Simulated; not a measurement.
# H_S (+2) in a 54-atom cell of ZnS (F-43m)

One charge state (+2) of a hydrogen on a lattice site in ZnS (F-43m), run in a cell of 54 host atoms with 1 S taken out and 1 H put in.

Program: an electronic-structure code. Level of theory: plane-wave PAW DFT, r2SCAN; relaxation and single points of a defect supercell at fixed charge in a uniform background. Results are calculated unless marked as measured.

**1. The starting structure**

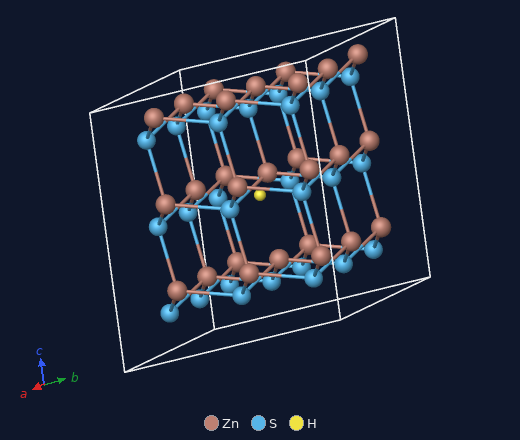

The cell as given, slightly off an axis (zinc pink, sulfur blue, hydrogen yellow).

The cell holds 54 atoms: 27 Zn, 26 S and 1 H. Its edges and angles: a = 11.435 Å, b = 11.435 Å, c = 11.435 Å, α = 60.0°, β = 60.0°, γ = 60.0°. It derives from ZnS (space group F-43m). Nearest the centre at fractional (0.250, 0.583, 0.583): H10 at 0.00 Å, Zn35 at 2.33 Å, Zn17 at 2.33 Å, Zn29 at 2.33 Å, Zn33 at 2.33 Å, S16 at 3.81 Å, S12 at 3.81 Å, S52 at 3.81 Å. The cell carries charge +2.

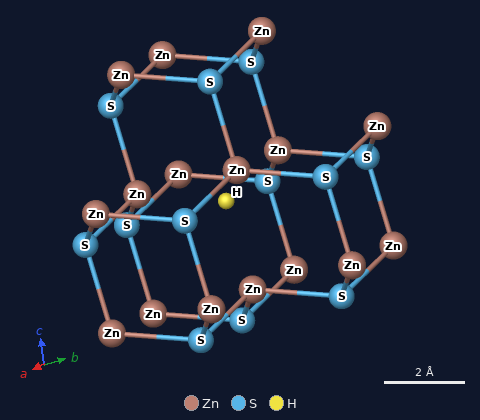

The atoms within 5 Å of the centre.

As a file:

```xyz
54
Lattice="0.0000 8.0855 8.0855 8.0855 0.0000 8.0855 8.0855 8.0855 0.0000" Properties=species:S:1:pos:R:3 pbc="T T T"
Zn    0.0000    0.0000    0.0000
S     4.0427    4.0427    4.0427
Zn    2.6952    2.6952    0.0000
S     6.7379    6.7379    4.0427
Zn    5.3903    5.3903    0.0000
S     9.4331    9.4331    4.0427
Zn    2.6952    0.0000    2.6952
S     6.7379    4.0427    6.7379
Zn    5.3903    2.6952    2.6952
H     9.4331    6.7379    6.7379
Zn    8.0855    5.3903    2.6952
S    12.1282    9.4331    6.7379
Zn    5.3903    0.0000    5.3903
S     9.4331    4.0427    9.4331
Zn    8.0855    2.6952    5.3903
S    12.1282    6.7379    9.4331
Zn   10.7806    5.3903    5.3903
S    14.8234    9.4331    9.4331
Zn    0.0000    2.6952    2.6952
S     4.0427    6.7379    6.7379
Zn    2.6952    5.3903    2.6952
S     6.7379    9.4331    6.7379
Zn    5.3903    8.0855    2.6952
S     9.4331   12.1282    6.7379
Zn    2.6952    2.6952    5.3903
S     6.7379    6.7379    9.4331
Zn    5.3903    5.3903    5.3903
S     9.4331    9.4331    9.4331
Zn    8.0855    8.0855    5.3903
S    12.1282   12.1282    9.4331
Zn    5.3903    2.6952    8.0855
S     9.4331    6.7379   12.1282
Zn    8.0855    5.3903    8.0855
S    12.1282    9.4331   12.1282
Zn   10.7806    8.0855    8.0855
S    14.8234   12.1282   12.1282
Zn    0.0000    5.3903    5.3903
S     4.0427    9.4331    9.4331
Zn    2.6952    8.0855    5.3903
S     6.7379   12.1282    9.4331
Zn    5.3903   10.7806    5.3903
S     9.4331   14.8234    9.4331
Zn    2.6952    5.3903    8.0855
S     6.7379    9.4331   12.1282
Zn    5.3903    8.0855    8.0855
S     9.4331   12.1282   12.1282
Zn    8.0855   10.7806    8.0855
S    12.1282   14.8234   12.1282
Zn    5.3903    5.3903   10.7806
S     9.4331    9.4331   14.8234
Zn    8.0855    8.0855   10.7806
S    12.1282   12.1282   14.8234
Zn   10.7806   10.7806   10.7806
S    14.8234   14.8234   14.8234
```

The host's dielectric constants go in as inputs: 6.09 for the electrons alone, 9.21 with the ions, computed on the host (DFPT, PBEsol, on the r2SCAN cell), and a cell off the functional's own equilibrium shifts the ionic part.

The cell's shortest repeat is 11.4 Å.

The run is spin-polarised, with the moment locked to 1 μB.

**2. Relaxation, r2SCAN**

Each atom starts 0.05 Å or so off its site in a random direction: a symmetric start keeps its symmetry, and would miss off-centre moves and Jahn–Teller distortions. Forces are taken at one point at (¼, ¼, ¼). The cell holds 2 electrons fewer than the neutral one, with a uniform background that keeps it neutral on the whole. The electron count is odd, so at least one spin is unpaired; this run locks the moment at 1 μB.

Contents of qp2_M1.relax/input.yaml:

```yaml
crystal:
  lattice:
    - [0.0, 2.69516123, 2.69516123]
    - [2.69516123, 0.0, 2.69516123]
    - [2.69516123, 2.69516123, 0.0]
  atoms:
    - { symbol: Zn, position: [0.0, 0.0, 0.0] }
    - { symbol: S, position: [0.75, 0.75, 0.75] }
  supercell: [3, 3, 3]
  defects: [{ substitution: { at: 9, symbol: H } }]
total_charge: 2
basis:
  ecutwfc: 500
  xc_grid: 2
hamiltonian:
  xc: r2scan
  pseudopotentials: { kind: paw, paw: { folder: soft_1 } }
kpoints:
  mp_grid: { grid: [1, 1, 1], shift: [0.25, 0.25, 0.25] }
magnetization:
  spin_polarized: true
  initial_magnetization: 1
  spin_locking: { lock_magnetization: hard }
scf:
  occupations: { method: fixed }
  max_iter: 80
output:
  forces: true
  charged_corrections: { epsilon: 6.09, static_epsilon: 9.21 }
relax:
  f_tol: 0.02
  max_steps: 80
  random_displacement: { amplitude: 0.05, seed: 5280 }
checkpoint:
  write: "../qp2_M1.relax.run"
  compress: false
  write_wavefunctions: true
  write_every: 100000
```

Run with:

```bash
$ dft run input.yaml --threads 4 --pin off --max-ram 15073MiB --backend cpu --events-out ev --progress --plain --runs-dir out
```

Numbers of over 12 decimals in the logs are rounded to 6 here.

Output:

```text
[... repeated set-up lines and file paths are left out, and long positions are rounded to six places ...]
Warning: This run holds its total moment fixed (magnetization.spin_locking.lock_magnetization: hard) and mixes its density by anderson or broyden (scf.mixing.algorithm, typed or taken by auto). [...]
Engine: dft, aarch64-unknown-linux-gnu
Pseudopotentials: kind: paw
Pseudopotential: Zn, paw, valence charge 12, recommended cutoff 500 eV (meta_gga), soft_1/Zn.paw
Pseudopotential: S, paw, valence charge 6, recommended cutoff 500 eV (meta_gga), soft_1/S.paw
Pseudopotential: H, paw, valence charge 1, recommended cutoff 500 eV (meta_gga), soft_1/H.paw
Functional definition: r2SCAN
  parameter k0 = 0.174
  parameter k1 = 0.065
  parameter a1 = 4.9479
  exchange = r2scan_x(k0 = k0, k1 = k1, a1 = a1)
  correlation = r2scan_c
Crystal: 54 atoms, lattice volume = 1057.178 Å³
Basis set: ecut = 500 eV, 26813 PW (Γ), exchange–correlation on 180×180×180 points (8 copies of the dense FFT grid, shifted against one another)
Bands: 294, of which v1, the nominal top of the filled ones, is band 240 counted from 1 (239 counted from 0)
Symmetry: 1 space group operations
k-points: 1
Non-local potential: Zn, projectors of the file, l = 0: 2, l = 1: 2, l = 2: 3, l = 3: 1
Non-local potential: S, projectors of the file, l = 0: 2, l = 1: 2, l = 2: 1
Non-local potential: H, projectors of the file, l = 0: 2, l = 1: 1
PAW form: soft (Blöchl's): semilocal exchange-correlation on the pseudo side does not see the compensation charge
PAW frozen core: Zn, regenerated for the run's functional (the file was generated under x = pbe(κ = 0.804, μ = 0.219515), c = pbe(β = 0.066725))
PAW frozen core: S, regenerated for the run's functional (the file was generated under x = pbe(κ = 0.804, μ = 0.219515), c = pbe(β = 0.066725))
PAW one-centre angular grid: Zn, 590 points (default); XC on 160 Gauss nodes
PAW one-centre angular grid: S, 302 points (default); XC on 160 Gauss nodes
PAW one-centre angular grid: H, 302 points (default); XC on 160 Gauss nodes
Initial density: superposition of atomic densities (chi_scale 0.1, normalization cell, long waves kept (reshape's long-wave potential 0.16 eV rms))
Starting moments: Σ|m| = 1 μB on 54 of 54 sites
Initial wavefunctions: pseudopotential atomic-orbital guess
Functional: x = r2scan, c = r2scan; τ floored in thin density (d = 2e-4 eV/Å³)
SCF iter   1: F=—  HF=-113423.920264 eV  |F-HF|=—  |Δ(HF+E_count)|=         —  Δρ=3.52e-2 (↑3.37e-2 ↓3.52e-2)  dr2=2.64e1  dr2_τ=8.86e-2  dr2_m=1.98e-2  M=1.000 μB ∫|m|=1.030 μB  β_m=1.20  ethr=3.10e-3  ⟨swp⟩=5.0  Hψ=2138  notcnv=0  defer=100
preconditioner: auto → Resta (q_TF=auto, 2.391 Å⁻¹)  ε∞=5.3  [insulator: Δε(μ)=0.025 eV  Ē_g=12.065 eV  n_scr=258 (ndim 8)  ℏωp=25.0 eV  f_vac=0.001  ε∞_Penn≈5.3]
spin=Collinear: Resta preconditioning applied to the charge; magnetization (m = ρ↑ − ρ↓) channel mixes plain (no charge-response kernel on spin).
SCF iter   2: F=—  HF=-113419.435974 eV  |F-HF|=—  |Δ(HF+E_count)|=    4.48e0  Δρ=1.84e-2 (↑1.84e-2 ↓1.80e-2)  dr2=8.60e0  dr2_τ=1.61e-2  dr2_m=8.89e-4  M=1.000 μB ∫|m|=1.172 μB  β_m=1.20  ethr=3.10e-3  ⟨swp⟩=2.0  Hψ=1074  notcnv=0  defer=102  κ⁻¹=1.0e0(r=1)
SCF iter   3: F=—  HF=-113418.805431 eV  |F-HF|=—  |Δ(HF+E_count)|=   6.31e-1  Δρ=6.15e-3 (↑6.05e-3 ↓6.15e-3)  dr2=1.49e0  dr2_τ=3.43e-3  dr2_m=1.22e-3  M=1.000 μB ∫|m|=1.213 μB  β_m=1.20  ethr=1.80e-3  ⟨swp⟩=3.0  Hψ=1072  notcnv=0  defer=104  κ⁻¹=1.5e-2(r=2)
SCF iter   4: F=—  HF=-113418.831303 eV  |F-HF|=—  |Δ(HF+E_count)|=   2.59e-2  Δρ=2.53e-3 (↑1.81e-3 ↓2.53e-3)  dr2=1.23e-1  dr2_τ=1.25e-3  dr2_m=3.21e-3  M=1.000 μB ∫|m|=1.182 μB  β_m=1.20  ethr=3.11e-4  ⟨swp⟩=2.0  Hψ=969  notcnv=0  defer=105  κ⁻¹=5.8e-3(r=3)
SCF iter   5: F=—  HF=-113418.899399 eV  |F-HF|=—  |Δ(HF+E_count)|=   6.81e-2  Δρ=2.03e-3 (↑2.03e-3 ↓2.01e-3)  dr2=8.44e-2  dr2_τ=3.61e-4  dr2_m=3.95e-5  M=1.000 μB ∫|m|=1.189 μB  β_m=1.20  ethr=2.58e-5  ⟨swp⟩=3.0  Hψ=971  notcnv=0  defer=105  κ⁻¹=6.7e-4(r=4)
SCF iter   6: F=—  HF=-113418.874895 eV  |F-HF|=—  |Δ(HF+E_count)|=   2.45e-2  Δρ=3.81e-4 (↑3.53e-4 ↓3.81e-4)  dr2=4.81e-3  dr2_τ=4.54e-5  dr2_m=1.70e-4  M=1.000 μB ∫|m|=1.197 μB  β_m=1.20  ethr=1.76e-5  ⟨swp⟩=2.0  Hψ=649  notcnv=0  defer=105  κ⁻¹=2.7e-4(r=5)
SCF iter   7: F=—  HF=-113418.873065 eV  |F-HF|=—  |Δ(HF+E_count)|=   1.83e-3  Δρ=2.99e-4 (↑2.94e-4 ↓2.99e-4)  dr2=1.38e-3  dr2_τ=1.40e-5  dr2_m=2.27e-5  M=1.000 μB ∫|m|=1.197 μB  β_m=1.20  ethr=1.00e-6  ⟨swp⟩=2.0  Hψ=1019  notcnv=0  defer=105  κ⁻¹=4.1e-5(r=6)
SCF iter   8: F=—  HF=-113418.878454 eV  |F-HF|=—  |Δ(HF+E_count)|=   5.39e-3  Δρ=2.52e-4 (↑2.07e-4 ↓2.52e-4)  dr2=1.04e-3  dr2_τ=3.97e-6  dr2_m=3.47e-5  M=1.000 μB ∫|m|=1.195 μB  β_m=1.20  ethr=2.89e-7  ⟨swp⟩=2.0  Hψ=951  notcnv=0  defer=105  κ⁻¹=7.5e-6(r=7)
SCF iter   9: F=—  HF=-113418.879233 eV  |F-HF|=—  |Δ(HF+E_count)|=   7.79e-4  Δρ=2.31e-4 (↑1.79e-4 ↓2.31e-4)  dr2=9.29e-4  dr2_τ=3.40e-6  dr2_m=2.52e-5  M=1.000 μB ∫|m|=1.195 μB  β_m=1.20  ethr=2.17e-7  ⟨swp⟩=2.5  Hψ=970  notcnv=0  defer=105  κ⁻¹=6.4e-7(r=8)
SCF iter  10: F=—  HF=-113418.879697 eV  |F-HF|=—  |Δ(HF+E_count)|=   4.65e-4  Δρ=1.02e-4 (↑1.02e-4 ↓9.14e-5)  dr2=2.52e-4  dr2_τ=1.66e-6  dr2_m=2.22e-6  M=1.000 μB ∫|m|=1.194 μB  β_m=1.20  ethr=1.94e-7  ⟨swp⟩=2.0  Hψ=967  notcnv=0  defer=105  κ⁻¹=7.0e-7(r=8)
SCF iter  11: F=—  HF=-113418.880138 eV  |F-HF|=—  |Δ(HF+E_count)|=   4.41e-4  Δρ=9.70e-5 (↑3.60e-5 ↓9.70e-5)  dr2=8.92e-5  dr2_τ=8.78e-7  dr2_m=2.72e-5  M=1.000 μB ∫|m|=1.195 μB  β_m=1.20  ethr=5.26e-8  ⟨swp⟩=2.0  Hψ=943  notcnv=0  defer=105  κ⁻¹=2.6e-6(r=8)
SCF iter  12: F=—  HF=-113418.880241 eV  |F-HF|=—  |Δ(HF+E_count)|=   1.03e-4  Δρ=7.42e-5 (↑2.65e-5 ↓7.42e-5)  dr2=6.26e-5  dr2_τ=3.40e-7  dr2_m=1.35e-5  M=1.000 μB ∫|m|=1.195 μB  β_m=1.20  ethr=1.86e-8  ⟨swp⟩=2.0  Hψ=967  notcnv=0  defer=105  κ⁻¹=6.8e-5(r=8)
SCF iter  13: F=—  HF=-113418.880275 eV  |F-HF|=—  |Δ(HF+E_count)|=   3.42e-5  Δρ=3.89e-5 (↑2.32e-5 ↓3.89e-5)  dr2=2.67e-5  dr2_τ=9.63e-8  dr2_m=3.46e-6  M=1.000 μB ∫|m|=1.195 μB  β_m=1.20  ethr=1.31e-8  ⟨swp⟩=2.0  Hψ=967  notcnv=0  defer=105  κ⁻¹=3.0e-5(r=8)
SCF iter  14: F=—  HF=-113418.880263 eV  |F-HF|=—  |Δ(HF+E_count)|=   1.23e-5  Δρ=1.66e-5 (↑1.59e-5 ↓1.66e-5)  dr2=4.51e-6  dr2_τ=1.67e-8  dr2_m=9.26e-8  M=1.000 μB ∫|m|=1.195 μB  β_m=1.20  ethr=2.09e-9  ⟨swp⟩=2.5  Hψ=2324  notcnv=0  κ⁻¹=1.6e-4(r=8)
SCF iter  15: F=-113418.880275 eV  HF=-113418.880274 eV  |F-HF|=8.02e-7  |Δ(HF+E_count)|=   1.16e-5  Δρ=6.98e-6 (↑6.48e-6 ↓6.98e-6)  dr2=1.22e-6  dr2_τ=4.88e-9  dr2_m=1.59e-8  M=1.000 μB ∫|m|=1.195 μB  ethr=9.41e-10  ⟨swp⟩=3.5  Hψ=1732  notcnv=0
[...]
SCF iter   7: F=—  HF=-113419.917049 eV  |F-HF|=—  |Δ(HF+E_count)|=   7.20e-8  Δρ=6.04e-6 (↑6.04e-6 ↓4.45e-6)  dr2=1.72e-6  dr2_τ=5.07e-9  dr2_m=2.12e-8  M=1.000 μB ∫|m|=1.194 μB  β_m=1.20  ethr=1.41e-9  ⟨swp⟩=2.0  Hψ=968  notcnv=0  defer=99  κ⁻¹=1.4e-4(r=6)
SCF iter   8: F=—  HF=-113419.917049 eV  |F-HF|=—  |Δ(HF+E_count)|=   1.85e-7  Δρ=6.47e-6 (↑2.97e-6 ↓6.47e-6)  dr2=7.99e-7  dr2_τ=3.62e-9  dr2_m=1.25e-7  M=1.000 μB ∫|m|=1.194 μB  β_m=1.20  ethr=3.60e-10  ⟨swp⟩=2.0  Hψ=941  notcnv=0  defer=99  κ⁻¹=1.2e-4(r=7)
SCF iter   9: F=—  HF=-113419.917049 eV  |F-HF|=—  |Δ(HF+E_count)|=   3.85e-7  Δρ=2.89e-6 (↑1.32e-6 ↓2.89e-6)  dr2=1.66e-7  dr2_τ=7.64e-10  dr2_m=2.04e-8  M=1.000 μB ∫|m|=1.194 μB  β_m=1.20  ethr=1.67e-10  ⟨swp⟩=2.0  Hψ=968  notcnv=0  defer=99  κ⁻¹=4.9e-5(r=8)
SCF iter  10: F=—  HF=-113419.917049 eV  |F-HF|=—  |Δ(HF+E_count)|=   4.34e-8  Δρ=8.81e-7 (↑7.84e-7 ↓8.81e-7)  dr2=4.51e-8  dr2_τ=9.77e-11  dr2_m=5.60e-10  M=1.000 μB ∫|m|=1.194 μB  β_m=1.20  ethr=2.09e-11  ⟨swp⟩=4.0  Hψ=2033  notcnv=0  κ⁻¹=4.1e-5(r=8)
SCF iter  11: F=—  HF=-113419.917049 eV  |F-HF|=—  |Δ(HF+E_count)|=   2.59e-8  Δρ=4.22e-7 (↑4.17e-7 ↓4.22e-7)  dr2=7.27e-9  dr2_τ=4.66e-11  dr2_m=4.88e-10  M=1.000 μB ∫|m|=1.194 μB  β_m=1.20  ethr=9.41e-12  ⟨swp⟩=3.0  Hψ=1554  notcnv=0  κ⁻¹=1.5e-5(r=8)
SCF iter  12: F=-113419.917049 eV  HF=-113419.917049 eV  |F-HF|=2.49e-9  |Δ(HF+E_count)|=   1.10e-8  Δρ=2.49e-7 (↑2.45e-7 ↓2.49e-7)  dr2=3.17e-9  dr2_τ=8.78e-12  dr2_m=5.31e-11  M=1.000 μB ∫|m|=1.194 μB  ethr=1.52e-12  ⟨swp⟩=3.0  Hψ=1318  notcnv=0
SCF 14 converged in 12 iterations: F = -113419.917049 eV  dr2 = 3.17e-9
relax step  14: F+E_penalty+E_count = -113419.91704900 eV  Δ(F+E_penalty+E_count) = -2.593e-4 eV  max|allowed force component| = 1.411e-2 eV/Å  Δτ_max = 0.0086 Å  (12 SCF iters, accepted)
NSCF: frozen V_eff on 1 k-points
the band table was solved once a step of the walk had ended and its energy, with any forces and stress, was formed, with the checks that follow a solve (2577 applications of the Hamiltonian). They found nothing against the state; [...]
iter 1 solved again at ethr=1.00e-12 eV; its pass at ethr=3.10e-3 eV (dr2=3.18e-9 eV) is discarded
SCF iter   1: F=—  HF=-113419.917049 eV  |F-HF|=—  |Δ(HF+E_count)|=         —  Δρ=2.50e-7 (↑2.45e-7 ↓2.50e-7)  dr2=3.17e-9  dr2_τ=8.93e-12  dr2_m=5.36e-11  M=1.000 μB ∫|m|=1.194 μB  β_m=1.20  ethr=1.00e-12  ⟨swp⟩=2.0  Hψ=2116  notcnv=0
SCF iter   2: F=-113419.917049 eV  HF=-113419.917049 eV  |F-HF|=3.64e-10  |Δ(HF+E_count)|=   2.28e-9  Δρ=1.89e-7 (↑1.89e-7 ↓1.89e-7)  dr2=2.07e-9  dr2_τ=4.30e-12  dr2_m=6.16e-12  M=1.000 μB ∫|m|=1.194 μB  ethr=1.00e-12  ⟨swp⟩=2.0  Hψ=1075  notcnv=0
SCF 15 converged in 2 iterations: F = -113419.917049 eV  dr2 = 2.07e-9
NSCF: frozen V_eff on 1 k-points
the band table was solved once a step of the walk had ended and its energy, with any forces and stress, was formed, with the checks that follow a solve (1795 applications of the Hamiltonian). They found nothing against the state; [...]
SCF converged after 2 iterations
Stability not checked: this state was not tested for a lower state beside it, because the mixer in use, unlike msr1, does not test its closes by its own steps (another_mixer; see scf.mixing.algorithm and scf.lower_state_search)
Magnetization: 1.0000 μB (240.0000 up, 239.0000 down)
Absolute magnetization: 1.1993 μB (∫|ρ↑−ρ↓|, with the PAW one-centre terms)
Spin contamination: 0.0008 ħ² per cell (⟨S²⟩ above its minimum at these occupations)
Per-site moments (μB) at R_I (Å): [(0.00672006, 0.957855), (0.024416, 0.956504), (0.00437811, 0.955629), [... 51 left out ...]
Free energy (F): -113419.917049 eV
Harris-Foulkes:  -113419.917049 eV  (|F-HF|=3.64e-10)
Internal energy: -113419.917049 eV  (E = F + TS)
E sigma→0 (E₀):  -113419.917049 eV
Fermi energy:    5.306455 (↑ 5.288228, ↓ 5.306455) eV
--- Per-component energies (eV) ---
  E_band       = -133.938490
  E_kinetic    = 6682.072802
  E_local      = -61747.162417  (includes V_loc(G=0)·N_el)
  E_nonlocal   = 23194.081408
  E_hartree    = 23638.010942
  E_xc         = -4059.746658
  E_vxc        = -3685.604196  (∫ρ·V_xc dr)
  E_paw        = -67776.873868  (= ΣΔE_a)
  E_vpaw       = -12032.267559  (= ΣTr[D̂ρ^β])
  E_aug_tail   = 0.001838  (compensation charges beyond the density's cutoff)
  E_vtau       = 178.918831  (kinetic-family band-sum trace: ∫τ·v_τ [+ j·A + Jᵃ·Aᵃ] dr)
  E_ewald      = -33342.516505
  E_core_change = -7.784590  (= ΣΔE_core)
  E_smearing   = -0.000000  (= −TS)
  E_closure    = 0.000000  (closes the sum)
  E_deformation_potential = 23.451658  (in the stress; not in F)
  Σ components = -113419.917049   (vs F -113419.917049, Δ=0.00e0)
--- Forces (eV/Å), atoms counted from 1 ---
  atom   1  Zn    -0.00523223    -0.00335004    -0.00655168
  atom   2  S      0.00170753     0.00564054     0.00526055
  [... 7 atoms left out ...]
  atom  10  H      0.00113107     0.00122351     0.00093212
  [... 1 atom left out ...]
  atom  12  S      0.00088736    -0.00218701     0.00853065
  [... 3 atoms left out ...]
  atom  16  S     -0.00112903     0.00247965     0.00029819
  atom  17  Zn    -0.00087409    -0.00156447    -0.00310034
  [... 10 atoms left out ...]
  atom  28  S      0.00600806    -0.00274521     0.00537108
  atom  29  Zn    -0.00107956     0.00159799    -0.00183479
  [... 3 atoms left out ...]
  atom  33  Zn    -0.00178334     0.00398667    -0.00207493
  [... 1 atom left out ...]
  atom  35  Zn     0.00333581     0.00338064     0.00039354
  [... 12 atoms left out ...]
  atom  48  S      0.00425772    -0.00077464     0.00741323
  [... 3 atoms left out ...]
  atom  52  S      0.00415103     0.00203487     0.00543389
  [... 2 atoms left out ...]
  max |Σ_I F_I| component: 3.83e-4 eV/Å
--- Charged-cell corrections in eV (Makov–Payne, q = +2.000 e, ε = 9.210) ---
  F (periodic)     = -113419.917049  (uncorrected; the corrections below are reported, never added to it)
  E_corr1          = +0.886569  (monopole, q²α_M/2εL)
  F Makov-Payne    = -113419.030480  (F + E_corr1; no measured alignment; for a localised charge, not one spread in a band: unchecked)
  no potential alignment in this run, which stands beside a crystal: run the host's input off dft write-host-input, and read the two finished runs by dft place-levels (neither reads a slab, a wire or a sheet, whose cell leaves a vacuum)
--- Band table (eV) ---
  k-point 0 ↑: bands = ["-8.2537", "-7.8876", "-7.7188", "-7.6986", [... 286 left out ...] "12.5787", "12.7084", "12.7824", "12.7963"]
  k-point 0 ↓: bands = ["-8.2179", "-7.8540", "-7.6864", "-7.6644", [... 286 left out ...] "12.5921", "12.7204", "12.7938", "12.8090"]
--- Relaxed structure (14 steps of the walk, 13 accepted, 0 SCFs on fresh bases) ---
  F+E_penalty+E_count = -113419.91704900 eV   max|allowed force component| = 1.411e-2 eV/Å
  atoms:
    - { symbol: Zn, position: [0.000893, -0.000341, -0.001694] }
    - { symbol: S, position: [0.248597, 0.249761, 0.250593] }
    [... 7 atoms left out ...]
    - { symbol: H, position: [0.209009, 0.541602, 0.624643] }
    [... 1 atom left out ...]
    - { symbol: S, position: [0.248967, 0.581485, 0.918559] }
    [... 3 atoms left out ...]
    - { symbol: S, position: [0.249955, 0.920803, 0.581688] }
    - { symbol: Zn, position: [0.020956, 0.644363, 0.666806] }
    [... 10 atoms left out ...]
    - { symbol: S, position: [0.588325, 0.582454, 0.581673] }
    - { symbol: Zn, position: [0.311734, 0.353504, 0.666735] }
    [... 3 atoms left out ...]
    - { symbol: Zn, position: [0.351101, 0.683725, 0.281269] }
    [... 1 atom left out ...]
    - { symbol: Zn, position: [0.352407, 0.684893, 0.682738] }
    [... 12 atoms left out ...]
    - { symbol: S, position: [0.920512, 0.579643, 0.916148] }
    [... 3 atoms left out ...]
    - { symbol: S, position: [0.924994, 0.901499, 0.586246] }
    [... 2 atoms left out ...]
```

Run time: 17 min. Hardware: 4 threads of Arm Neoverse V2, shared host; peak memory 4.9 GiB.

(Continued in part 2 of 2.)

[Logs are printed without paths, hosts, clocks, repeated set-up lines and the standing remarks that a program may print on its own settings, such as how far it seeks lower states.]

[Hosts, paths, dates, database ids (printed as entryN), source tags and the programs' standing remarks are cut or masked in the printed files.]

[A defect's name tells the site on which it was built; relaxed atoms can leave that site.]

[For some hosts the program warned that the k-mesh of the response run may be too coarse for force constants and the static dielectric constant; such warnings are not shown here.]
